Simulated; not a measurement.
# Nb_Si (+1) in a 72-atom cell of SiO2 (P3_121)

Wanted: the geometry of Nb_Si at charge +1 in SiO2 (P3_121), and the states that it brings. We take a cell of 72 host atoms with 1 Si taken out and 1 Nb put in.

Calculated with an electronic-structure code; plane-wave PAW DFT, r2SCAN; relaxation and single points of a defect supercell at fixed charge in a uniform background.

## (1) Set-up

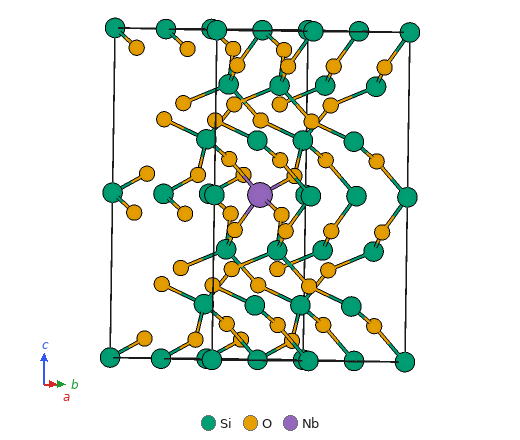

Start, viewed slightly off an axis; silicon teal, oxygen orange, niobium purple. Bonds to atoms that aren't drawn are left out. Some periodic images of atoms are drawn too.

The cell holds 72 atoms: 23 Si, 48 O and 1 Nb. Its edges and angles: a = 9.842 Å, b = 9.842 Å, c = 10.833 Å, α = 90.0°, β = 90.0°, γ = 120.0°. It derives from SiO2 (space group P3_121). Nearest the centre at fractional (0.266, 0.266, 0.500): Nb10 at 0.00 Å, O9 at 1.61 Å, O14 at 1.61 Å, O16 at 1.62 Å, O4 at 1.62 Å, Si30 at 3.06 Å, Si38 at 3.06 Å, Si12 at 3.06 Å. The cell carries charge +1.

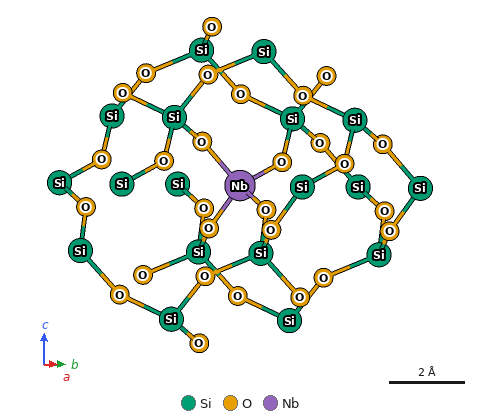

The atoms within 5 Å of the centre.

Known beforehand: the electronic dielectric constant, (2.49, 2.49, 2.52), and the static one, (4.64, 4.64, 4.86), computed on the host (DFPT, PBEsol, on the r2SCAN cell), and a cell off the functional's own equilibrium shifts the ionic part.

The cell's shortest repeat is 9.8 Å.

## (2) Relaxation, r2SCAN

Each atom starts 0.05 Å or so off its site in a random direction: a symmetric start keeps its symmetry, and would miss off-centre moves and Jahn–Teller distortions. Forces are taken at one point at (¼, ¼, ¼). The cell holds 1 electron fewer than the neutral one, with a uniform background that keeps it neutral on the whole.

Input file qp1.relax/input.yaml:

```yaml
crystal:
  lattice:
    - [9.84220413, 0.0, 0.0]
    - [-4.92110207, 8.52359881, 0.0]
    - [0.0, 0.0, 10.83306953]
  atoms:
    - { symbol: Si, position: [0.26551436, 0.26551436, 0.0] }
    - { symbol: Si, position: [0.0, 0.23448564, 0.33333333] }
    - { symbol: Si, position: [0.23448564, 0.0, 0.16666667] }
    - { symbol: O, position: [0.13451903, 0.2066065, 0.39229212] }
    - { symbol: O, position: [0.2933935, 0.42791253, 0.05895878] }
    - { symbol: O, position: [0.07208747, 0.36548097, 0.22562545] }
    - { symbol: O, position: [0.2066065, 0.13451903, 0.10770788] }
    - { symbol: O, position: [0.36548097, 0.07208747, 0.27437455] }
    - { symbol: O, position: [0.42791253, 0.2933935, 0.44104122] }
    - { symbol: Nb, position: [0.26551436, 0.26551436, 0.5] }
    - { symbol: Si, position: [0.0, 0.23448564, 0.83333333] }
    - { symbol: Si, position: [0.23448564, 0.0, 0.66666667] }
    - { symbol: O, position: [0.13451903, 0.2066065, 0.89229212] }
    - { symbol: O, position: [0.2933935, 0.42791253, 0.55895878] }
    - { symbol: O, position: [0.07208747, 0.36548097, 0.72562545] }
    - { symbol: O, position: [0.2066065, 0.13451903, 0.60770788] }
    - { symbol: O, position: [0.36548097, 0.07208747, 0.77437455] }
    - { symbol: O, position: [0.42791253, 0.2933935, 0.94104122] }
    - { symbol: Si, position: [0.26551436, 0.76551436, 0.0] }
    - { symbol: Si, position: [0.0, 0.73448564, 0.33333333] }
    - { symbol: Si, position: [0.23448564, 0.5, 0.16666667] }
    - { symbol: O, position: [0.13451903, 0.7066065, 0.39229212] }
    - { symbol: O, position: [0.2933935, 0.92791253, 0.05895878] }
    - { symbol: O, position: [0.07208747, 0.86548097, 0.22562545] }
    - { symbol: O, position: [0.2066065, 0.63451903, 0.10770788] }
    - { symbol: O, position: [0.36548097, 0.57208747, 0.27437455] }
    - { symbol: O, position: [0.42791253, 0.7933935, 0.44104122] }
    - { symbol: Si, position: [0.26551436, 0.76551436, 0.5] }
    - { symbol: Si, position: [0.0, 0.73448564, 0.83333333] }
    - { symbol: Si, position: [0.23448564, 0.5, 0.66666667] }
    - { symbol: O, position: [0.13451903, 0.7066065, 0.89229212] }
    - { symbol: O, position: [0.2933935, 0.92791253, 0.55895878] }
    - { symbol: O, position: [0.07208747, 0.86548097, 0.72562545] }
    - { symbol: O, position: [0.2066065, 0.63451903, 0.60770788] }
    - { symbol: O, position: [0.36548097, 0.57208747, 0.77437455] }
    - { symbol: O, position: [0.42791253, 0.7933935, 0.94104122] }
    - { symbol: Si, position: [0.76551436, 0.26551436, 0.0] }
    - { symbol: Si, position: [0.5, 0.23448564, 0.33333333] }
    - { symbol: Si, position: [0.73448564, 0.0, 0.16666667] }
    - { symbol: O, position: [0.63451903, 0.2066065, 0.39229212] }
    - { symbol: O, position: [0.7933935, 0.42791253, 0.05895878] }
    - { symbol: O, position: [0.57208747, 0.36548097, 0.22562545] }
    - { symbol: O, position: [0.7066065, 0.13451903, 0.10770788] }
    - { symbol: O, position: [0.86548097, 0.07208747, 0.27437455] }
    - { symbol: O, position: [0.92791253, 0.2933935, 0.44104122] }
    - { symbol: Si, position: [0.76551436, 0.26551436, 0.5] }
    - { symbol: Si, position: [0.5, 0.23448564, 0.83333333] }
    - { symbol: Si, position: [0.73448564, 0.0, 0.66666667] }
    - { symbol: O, position: [0.63451903, 0.2066065, 0.89229212] }
    - { symbol: O, position: [0.7933935, 0.42791253, 0.55895878] }
    - { symbol: O, position: [0.57208747, 0.36548097, 0.72562545] }
    - { symbol: O, position: [0.7066065, 0.13451903, 0.60770788] }
    - { symbol: O, position: [0.86548097, 0.07208747, 0.77437455] }
    - { symbol: O, position: [0.92791253, 0.2933935, 0.94104122] }
    - { symbol: Si, position: [0.76551436, 0.76551436, 0.0] }
    - { symbol: Si, position: [0.5, 0.73448564, 0.33333333] }
    - { symbol: Si, position: [0.73448564, 0.5, 0.16666667] }
    - { symbol: O, position: [0.63451903, 0.7066065, 0.39229212] }
    - { symbol: O, position: [0.7933935, 0.92791253, 0.05895878] }
    - { symbol: O, position: [0.57208747, 0.86548097, 0.22562545] }
    - { symbol: O, position: [0.7066065, 0.63451903, 0.10770788] }
    - { symbol: O, position: [0.86548097, 0.57208747, 0.27437455] }
    - { symbol: O, position: [0.92791253, 0.7933935, 0.44104122] }
    - { symbol: Si, position: [0.76551436, 0.76551436, 0.5] }
    - { symbol: Si, position: [0.5, 0.73448564, 0.83333333] }
    - { symbol: Si, position: [0.73448564, 0.5, 0.66666667] }
    - { symbol: O, position: [0.63451903, 0.7066065, 0.89229212] }
    - { symbol: O, position: [0.7933935, 0.92791253, 0.55895878] }
    - { symbol: O, position: [0.57208747, 0.86548097, 0.72562545] }
    - { symbol: O, position: [0.7066065, 0.63451903, 0.60770788] }
    - { symbol: O, position: [0.86548097, 0.57208747, 0.77437455] }
    - { symbol: O, position: [0.92791253, 0.7933935, 0.94104122] }
  host:
    repeats: [2, 2, 2]
    atoms:
      - { symbol: Si, position: [0.53102872, 0.53102872, 0.0] }
      - { symbol: Si, position: [0.0, 0.46897128, 0.66666667] }
      # ... 7 more atoms of the perfect host
total_charge: 1
basis:
  ecutwfc: 500
  xc_grid: 2
hamiltonian:
  xc: r2scan
  pseudopotentials: { kind: paw, paw: { folder: soft_1 } }
kpoints:
  mp_grid: { grid: [1, 1, 1], shift: [0.25, 0.25, 0.25] }
scf:
  occupations: { method: fixed }
  max_iter: 80
output:
  forces: true
  charged_corrections:
    epsilon: [2.49, 2.49, 2.52]
    static_epsilon: [4.64, 4.64, 4.86]
    defect_position: [0.265514, 0.265514, 0.5]
relax:
  f_tol: 0.02
  max_steps: 80
  random_displacement: { amplitude: 0.05, seed: 6920 }
checkpoint:
  write: "../qp1.relax.run"
  compress: false
  write_wavefunctions: true
  write_every: 100000
```

Launch:

```bash
$ dft run input.yaml --threads 4 --pin off --max-ram 15073MiB --backend cpu --events-out ev --progress --plain --runs-dir out
```

Numbers of over 12 decimals in the logs are rounded to 6 here.

What it wrote:

```text
[... repeated set-up lines and file paths are left out, and long positions are rounded to six places ...]
Engine: dft, x86_64-unknown-linux-gnu
Pseudopotentials: kind: paw
Pseudopotential: Si, paw, valence charge 4, recommended cutoff 500 eV (meta_gga), soft_1/Si.paw
Pseudopotential: O, paw, valence charge 6, recommended cutoff 500 eV (meta_gga), soft_1/O.paw
Pseudopotential: Nb, paw, valence charge 13, recommended cutoff 500 eV (meta_gga), soft_1/Nb.paw
Functional definition: r2SCAN
  parameter k0 = 0.174
  parameter k1 = 0.065
  parameter a1 = 4.9479
  exchange = r2scan_x(k0 = k0, k1 = k1, a1 = a1)
  correlation = r2scan_c
Crystal: 72 atoms, lattice volume = 908.797 Å³
Basis set: ecut = 500 eV, 23025 PW (Γ), exchange–correlation on 144×144×160 points (8 copies of the dense FFT grid, shifted against one another)
Bands: 268, of which v1, the nominal top of the filled ones, is band 196 counted from 1 (195 counted from 0)
Symmetry: 1 space group operations
k-points: 1
Non-local potential: Si, projectors of the file, l = 0: 2, l = 1: 2, l = 2: 1
Non-local potential: O, projectors of the file, l = 0: 2, l = 1: 2, l = 2: 1
Non-local potential: Nb, projectors of the file, l = 0: 3, l = 1: 2, l = 2: 2, l = 3: 1
PAW form: soft (Blöchl's): semilocal exchange-correlation on the pseudo side does not see the compensation charge
PAW frozen core: Si, regenerated for the run's functional (the file was generated under x = pbe(κ = 0.804, μ = 0.219515), c = pbe(β = 0.066725))
PAW frozen core: O, regenerated for the run's functional (the file was generated under x = pbe(κ = 0.804, μ = 0.219515), c = pbe(β = 0.066725))
PAW frozen core: Nb, regenerated for the run's functional (the file was generated under x = pbe(κ = 0.804, μ = 0.219515), c = pbe(β = 0.066725))
PAW one-centre angular grid: Si, 302 points (default); XC on 160 Gauss nodes
PAW one-centre angular grid: O, 302 points (default); XC on 160 Gauss nodes
PAW one-centre angular grid: Nb, 590 points (default); XC on 160 Gauss nodes
Initial density: superposition of atomic densities (chi_scale 0.1, normalization cell, long waves kept (reshape's long-wave potential 0.43 eV rms))
Initial wavefunctions: pseudopotential atomic-orbital guess
Functional: x = r2scan, c = r2scan; τ floored in thin density (d = 2e-4 eV/Å³)
SCF iter   1: F=—  HF=-46673.781831 eV  |F-HF|=—  |Δ(HF+E_count)|=         —  Δρ=1.36e-1  dr2=1.53e2  dr2_τ=1.80e1  ethr=3.10e-3  ⟨swp⟩=5.0  Hψ=1065  notcnv=0  defer=70
preconditioner: auto → Resta (q_TF=auto, 2.372 Å⁻¹)  ε∞=2.6  [insulator: Δε(μ)=5.082 eV  Ē_g=18.962 eV  n_scr=212 (ndim 8)  ℏωp=24.1 eV  f_vac=0.004  ε∞_Penn≈2.6]
SCF iter   2: F=—  HF=-46636.291239 eV  |F-HF|=—  |Δ(HF+E_count)|=    3.75e1  Δρ=4.50e-2  dr2=1.02e1  dr2_τ=3.02e0  ethr=3.10e-3  ⟨swp⟩=4.0  Hψ=634  notcnv=0  defer=70
SCF iter   3: F=—  HF=-46639.158843 eV  |F-HF|=—  |Δ(HF+E_count)|=    2.87e0  Δρ=2.17e-2  dr2=2.41e0  dr2_τ=1.87e-1  ethr=2.59e-3  ⟨swp⟩=3.0  Hψ=287  notcnv=0  defer=70
SCF iter   4: F=—  HF=-46639.611569 eV  |F-HF|=—  |Δ(HF+E_count)|=   4.53e-1  Δρ=3.67e-3  dr2=9.16e-2  dr2_τ=3.35e-2  ethr=6.16e-4  ⟨swp⟩=2.0  Hψ=338  notcnv=0  defer=70
SCF iter   5: F=—  HF=-46639.621581 eV  |F-HF|=—  |Δ(HF+E_count)|=   1.00e-2  Δρ=1.38e-3  dr2=1.23e-2  dr2_τ=2.41e-3  ethr=2.34e-5  ⟨swp⟩=3.0  Hψ=476  notcnv=0  defer=70
SCF iter   6: F=—  HF=-46639.623328 eV  |F-HF|=—  |Δ(HF+E_count)|=   1.75e-3  Δρ=3.97e-4  dr2=1.12e-3  dr2_τ=1.37e-4  ethr=3.14e-6  ⟨swp⟩=3.0  Hψ=403  notcnv=0  defer=70
SCF iter   7: F=—  HF=-46639.625310 eV  |F-HF|=—  |Δ(HF+E_count)|=   1.98e-3  Δρ=8.14e-5  dr2=4.73e-5  dr2_τ=5.12e-6  ethr=2.86e-7  ⟨swp⟩=2.0  Hψ=389  notcnv=0  defer=70
SCF iter   8: F=-46639.625363 eV  HF=-46639.625367 eV  |F-HF|=3.94e-6  |Δ(HF+E_count)|=   5.62e-5  Δρ=3.69e-5  dr2=8.96e-6  dr2_τ=1.09e-6  ethr=2.55e-9  ⟨swp⟩=5.0  Hψ=988  notcnv=0
SCF 1 converged in 8 iterations: F = -46639.625363 eV  dr2 = 8.96e-6
  greatest PAW one-centre occupation: 1.002 electrons in one spin orbital (limit 2), on the Nb atom at site 9 (counted from 0), in its partial waves of l = 0
relax step   1: F+E_penalty+E_count = -46639.62536269 eV  Δ(F+E_penalty+E_count) = +0.000e0 eV  max|allowed force component| = 1.717e1 eV/Å  Δτ_max = 0.0000 Å  (8 SCF iters, dr2 threshold 1.00e-5 eV, accepted)
[... the SCF cycles and remarks between the steps are left out from here to the last step ...]
relax step   2: F+E_penalty+E_count = -46648.86686065 eV  Δ(F+E_penalty+E_count) = -9.241e0 eV  max|allowed force component| = 3.260e0 eV/Å  Δτ_max = 0.1963 Å  (7 SCF iters, dr2 threshold 1.00e-4 eV, accepted)
relax step   3: F+E_penalty+E_count = -46650.80094501 eV  Δ(F+E_penalty+E_count) = -1.934e0 eV  max|allowed force component| = 5.929e-1 eV/Å  Δτ_max = 0.1748 Å  (7 SCF iters, dr2 threshold 1.00e-4 eV, accepted)
relax step   4: F+E_penalty+E_count = -46650.90677700 eV  Δ(F+E_penalty+E_count) = -1.058e-1 eV  max|allowed force component| = 1.144e-1 eV/Å  Δτ_max = 0.0762 Å  (7 SCF iters, dr2 threshold 2.20e-5 eV, accepted)
relax step   5: F+E_penalty+E_count = -46650.91052799 eV  Δ(F+E_penalty+E_count) = -3.751e-3 eV  max|allowed force component| = 2.252e-2 eV/Å  Δτ_max = 0.0216 Å  (8 SCF iters, dr2 threshold 8.18e-7 eV, accepted)
SCF iter   1: F=—  HF=-46650.909497 eV  |F-HF|=—  |Δ(HF+E_count)|=         —  Δρ=3.35e-4  dr2=7.16e-4  dr2_τ=9.45e-3  ethr=1.81e-6  ⟨swp⟩=5.0  Hψ=529  notcnv=0  defer=70
SCF iter   2: F=—  HF=-46650.910013 eV  |F-HF|=—  |Δ(HF+E_count)|=   5.15e-4  Δρ=2.02e-4  dr2=2.76e-4  dr2_τ=1.14e-5  ethr=1.83e-7  ⟨swp⟩=2.0  Hψ=455  notcnv=0  defer=70
SCF iter   3: F=—  HF=-46650.909961 eV  |F-HF|=—  |Δ(HF+E_count)|=   5.12e-5  Δρ=8.09e-5  dr2=3.89e-5  dr2_τ=6.54e-6  ethr=7.04e-8  ⟨swp⟩=2.0  Hψ=381  notcnv=0  defer=67
SCF iter   4: F=—  HF=-46650.910732 eV  |F-HF|=—  |Δ(HF+E_count)|=   7.71e-4  Δρ=3.41e-5  dr2=5.42e-6  dr2_τ=5.80e-7  ethr=9.92e-9  ⟨swp⟩=2.0  Hψ=360  notcnv=0  defer=67
SCF iter   5: F=—  HF=-46650.910733 eV  |F-HF|=—  |Δ(HF+E_count)|=   1.32e-6  Δρ=1.51e-5  dr2=2.00e-6  dr2_τ=2.33e-7  ethr=1.38e-9  ⟨swp⟩=2.0  Hψ=380  notcnv=0  defer=67
SCF iter   6: F=—  HF=-46650.910733 eV  |F-HF|=—  |Δ(HF+E_count)|=   3.44e-7  Δρ=6.25e-6  dr2=2.83e-7  dr2_τ=3.24e-8  ethr=5.11e-10  ⟨swp⟩=2.0  Hψ=354  notcnv=0  defer=67
SCF iter   7: F=-46650.910733 eV  HF=-46650.910733 eV  |F-HF|=7.53e-9  |Δ(HF+E_count)|=   7.45e-8  Δρ=1.81e-6  dr2=2.25e-8  dr2_τ=1.67e-9  ethr=2.55e-11  ⟨swp⟩=4.0  Hψ=824  notcnv=0
SCF 6 converged in 7 iterations: F = -46650.910733 eV  dr2 = 2.25e-8
relax step   6: F+E_penalty+E_count = -46650.91073287 eV  Δ(F+E_penalty+E_count) = -2.049e-4 eV  max|allowed force component| = 8.591e-3 eV/Å  Δτ_max = 0.0043 Å  (7 SCF iters, accepted)
NSCF: frozen V_eff on 1 k-points
the band table was solved once a step of the walk had ended and its energy, with any forces and stress, was formed, with the checks that follow a solve (1418 applications of the Hamiltonian). They found nothing against the state; [...]
iter 1 solved again at ethr=5.74e-12 eV; its pass at ethr=3.10e-3 eV (dr2=2.25e-8 eV) is discarded
SCF iter   1: F=—  HF=-46650.910733 eV  |F-HF|=—  |Δ(HF+E_count)|=         —  Δρ=1.81e-6  dr2=2.25e-8  dr2_τ=1.67e-9  ethr=5.74e-12  ⟨swp⟩=1.0  Hψ=747  notcnv=0
SCF iter   2: F=-46650.910733 eV  HF=-46650.910733 eV  |F-HF|=6.11e-10  |Δ(HF+E_count)|=   2.35e-9  Δρ=8.55e-7  dr2=5.74e-9  dr2_τ=2.14e-10  ethr=5.74e-12  ⟨swp⟩=3.0  Hψ=612  notcnv=0
SCF 7 converged in 2 iterations: F = -46650.910733 eV  dr2 = 5.74e-9
NSCF: frozen V_eff on 1 k-points
the band table was solved once a step of the walk had ended and its energy, with any forces and stress, was formed, with the checks that follow a solve (938 applications of the Hamiltonian). They found nothing against the state; [...]
SCF converged after 2 iterations
Free energy (F): -46650.910733 eV
Harris-Foulkes:  -46650.910733 eV  (|F-HF|=6.11e-10)
Internal energy: -46650.910733 eV  (E = F + TS)
E sigma→0 (E₀):  -46650.910733 eV
Fermi energy:    2.277004 eV
--- Per-component energies (eV) ---
  E_band       = -2121.159807
  E_kinetic    = 9709.483587
  E_local      = -24556.736533  (includes V_loc(G=0)·N_el)
  E_nonlocal   = 3057.210754
  E_hartree    = 9015.149970
  E_xc         = -4818.695717
  E_vxc        = -6379.857894  (∫ρ·V_xc dr)
  E_paw        = -22980.098525  (= ΣΔE_a)
  E_vpaw       = -2381.465346  (= ΣTr[D̂ρ^β])
  E_aug_tail   = 0.013529  (compensation charges beyond the density's cutoff)
  E_vtau       = 399.891941  (kinetic-family band-sum trace: ∫τ·v_τ [+ j·A + Jᵃ·Aᵃ] dr)
  E_ewald      = -16073.754232
  E_core_change = -3.483566  (= ΣΔE_core)
  E_smearing   = -0.000000  (= −TS)
  E_closure    = 0.000000  (closes the sum)
  E_deformation_potential = 12.090994  (in the stress; not in F)
  Σ components = -46650.910733   (vs F -46650.910733, Δ=0.00e0)
--- Forces (eV/Å), atoms counted from 1 ---
  atom   1  Si     0.00049437     0.00042281    -0.00057508
  atom   2  Si    -0.00044306     0.00001232     0.00051346
  [... 1 atom left out ...]
  atom   4  O      0.00418905     0.00092654     0.00526637
  [... 4 atoms left out ...]
  atom   9  O      0.00509041    -0.00086299    -0.00266227
  atom  10  Nb    -0.00392913    -0.00858420     0.00091558
  [... 1 atom left out ...]
  atom  12  Si    -0.00027882     0.00000288     0.00035933
  [... 1 atom left out ...]
  atom  14  O     -0.00270910     0.00364680     0.00155144
  [... 1 atom left out ...]
  atom  16  O     -0.00070599     0.00413096    -0.00552795
  [... 13 atoms left out ...]
  atom  30  Si    -0.00264032     0.00256225     0.00492514
  [... 1 atom left out ...]
  atom  32  O      0.00027640    -0.00072400    -0.00097882
  [... 5 atoms left out ...]
  atom  38  Si     0.00325068    -0.00026853    -0.00456857
  [... 34 atoms left out ...]
  max |Σ_I F_I| component: 8.49e-4 eV/Å
--- Charged-cell corrections in eV (Makov–Payne, q = +1.000 e, ε = [4.640, 4.640, 4.860]) ---
  F (periodic)     = -46650.910733  (uncorrected; the corrections below are reported, never added to it)
  E_corr1          = +0.447975  (monopole, q²α_M/2ε̄L, of the cell on which ε is isotropic)
  F Makov-Payne    = -46650.462758  (F + E_corr1; no measured alignment; for a localised charge, not one spread in a band: unchecked)
  no potential alignment in this run, which stands beside a crystal: run the host's input off dft write-host-input, and read the two finished runs by dft place-levels (neither reads a slab, a wire or a sheet, whose cell leaves a vacuum)
--- Band table (eV) ---
  k-point 0: bands = ["-54.1552", "-29.8344", "-29.7878", "-29.7652", [... 260 left out ...] "14.9964", "15.0445", "15.0705", "15.1424"]
--- Relaxed structure (6 steps of the walk, 6 accepted, 0 SCFs on fresh bases) ---
  F+E_penalty+E_count = -46650.91073287 eV   max|allowed force component| = 8.591e-3 eV/Å
  atoms:
    - { symbol: Si, position: [0.271697, 0.270920, 0.000210] }
    - { symbol: Si, position: [-0.008835, 0.233385, 0.323391] }
    [... 1 atom left out ...]
    - { symbol: O, position: [0.131278, 0.203441, 0.376197] }
    [... 4 atoms left out ...]
    - { symbol: O, position: [0.461574, 0.303331, 0.435438] }
    - { symbol: Nb, position: [0.278402, 0.277579, 0.500165] }
    [... 1 atom left out ...]
    - { symbol: Si, position: [0.234019, -0.009711, 0.676913] }
    [... 1 atom left out ...]
    - { symbol: O, position: [0.304196, 0.460775, 0.564871] }
    [... 1 atom left out ...]
    - { symbol: O, position: [0.204085, 0.130404, 0.624099] }
    [... 13 atoms left out ...]
    - { symbol: Si, position: [0.228881, 0.516747, 0.677418] }
    [... 1 atom left out ...]
    - { symbol: O, position: [0.295800, 0.936651, 0.558642] }
    [... 5 atoms left out ...]
    - { symbol: Si, position: [0.517588, 0.228037, 0.322900] }
    [... 34 atoms left out ...]
```

The job ended after 57 s (4 threads of Intel Xeon 6975P-C (Granite Rapids), shared host; peak memory 2.2 GiB; 3.5 min of CPU time).

Relaxation path:

```csv
step,energy less that of the first step (eV),largest force component (eV/Å)
1,0.0000,17.1733
2,-9.2415,3.2596
3,-11.1756,0.5929
4,-11.2814,0.1144
5,-11.2852,0.0225
6,-11.2854,0.0086
```

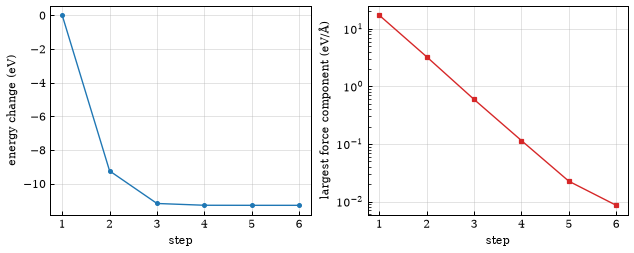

Energy and largest force along the relaxation.

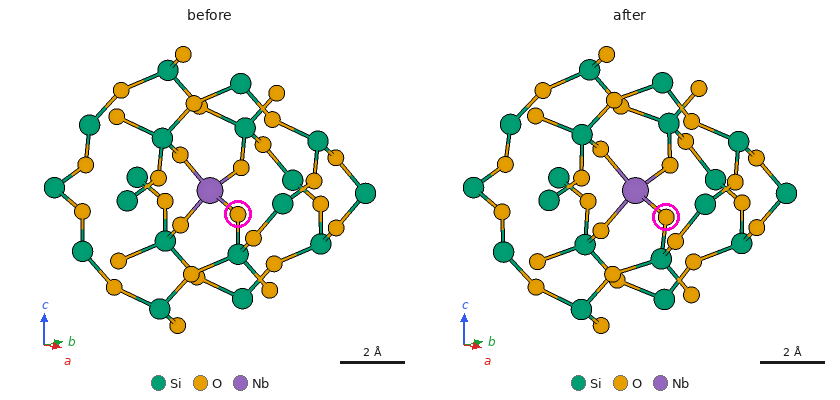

Before and after: the atoms that start within 5 Å of the centre. O9, which moves most, is ringed if it is among them.

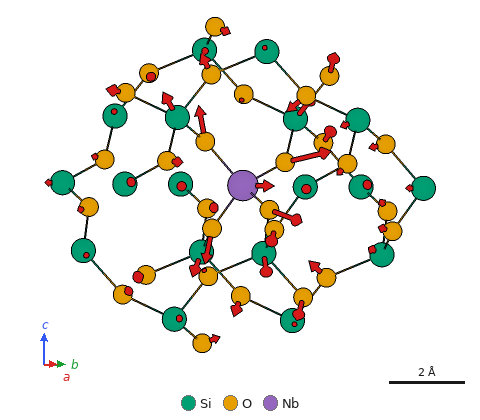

Displacements in the relaxation from the typed sites near the centre, exaggerated, the mean shift taken out; the longest in the cell stands for 0.30 Å.

The atoms that moved most (Å, from the sites as typed, ahead of the random displacement, the mean shift of all atoms taken out):

```csv
atom,dx,dy,dz,length
O9,0.275,0.086,-0.062,0.295
O14,-0.062,0.282,0.062,0.295
Si38,0.198,-0.053,-0.115,0.235
Si30,-0.145,0.144,0.115,0.234
O40,0.165,-0.079,-0.076,0.198
O34,-0.150,0.104,0.077,0.198
O42,0.135,-0.079,-0.115,0.194
O35,-0.135,0.076,0.116,0.194
```

The largest force component ends at 0.0086 eV/Å, within the tolerance of 0.02 eV/Å. The energy fell by 11.29 eV, counted from the randomly displaced start.

Neighbours of Nb10 at the end:

```csv
atom,distance (Å)
O14,1.830
O9,1.830
O4,1.837
O16,1.837
Si30,3.258
Si38,3.258
Si12,3.258
Si2,3.259
```

(Continued in part 2 of 2.)

[Logs are printed without paths, hosts, clocks, repeated set-up lines and the standing remarks that a program may print on its own settings, such as how far it seeks lower states.]

[Hosts, paths, dates, database ids (printed as entryN), source tags and the programs' standing remarks are cut or masked in the printed files.]

[A defect's name tells the site on which it was built; relaxed atoms can leave that site.]

[For some hosts the program warned that the k-mesh of the response run may be too coarse for force constants and the static dielectric constant; such warnings are not shown here.]
